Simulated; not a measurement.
# Which axis? Three views of SrMg₂Sb₂

SrMg₂Sb₂ in the trigonal space group P3̄m1; a = 4.749 Å and c = 7.878 Å. The picture shows the structure after relaxing cell and atoms with PBE.

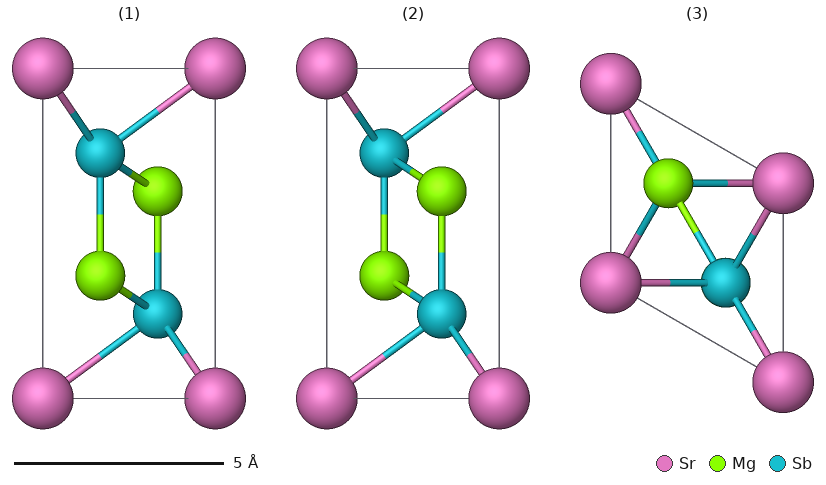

**Which panel looks down c?** Panel (3). Down c the outline of a hexagonal cell is a rhombus with angles of 60° and 120°, 4.75 Å on a side. The other two show rectangles of 4.11 by 7.88 Å, since a and b make an angle of 120° and so one of them is seen foreshortened.

Atoms that lie behind one another merge in such a view: the 12 balls drawn show at 8 places down a, 8 places down b and 6 places down c.

The structure is taken as given: this run doesn't tell whether it is the form that the compound takes at room conditions.

Cost of the run (cell relaxation, PBE, SrMg2Sb2, 5 atoms, k-mesh 7×7×4, cutoff 420 eV): 8.6 s of wall time on 1 thread of AMD EPYC 9R45 (Zen 5), shared host.
